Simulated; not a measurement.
# Band structure of ScAl₃

ScAl₃ in the cubic space group Pm3̄m, a = 4.088 Å. The plot shows bands calculated with the r²SCAN functional (a plane-wave cutoff of 500 eV and 10 × 10 × 10 k-points). Zero is the Fermi level.

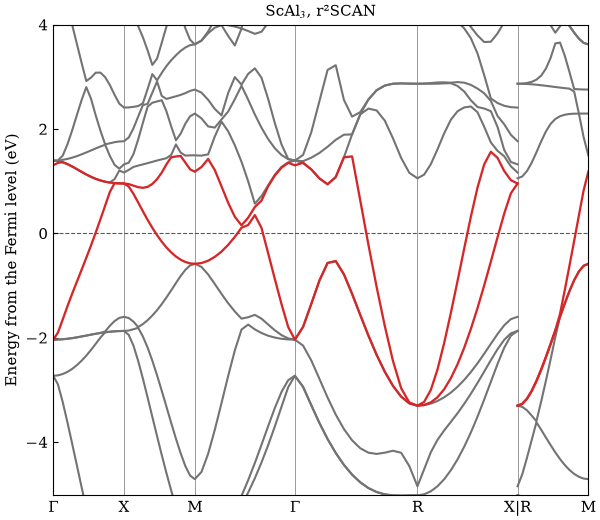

There is no gap: two bands pass through the Fermi level on the path. The lowest of them runs from −3.31 eV at R to 0.96 eV between X and Γ (about 13 % of the way from X). Another, higher up, runs from −3.31 eV at R to 1.56 eV between X and R (about 27 % of the way from X).

The run (SCF, bands and DOS, r2SCAN, ScAl3, 4 atoms, k-mesh 10×10×10, cutoff 500 eV, dense mesh 14×14×14) took 12 s on 2 threads of Arm Neoverse V2, shared host.
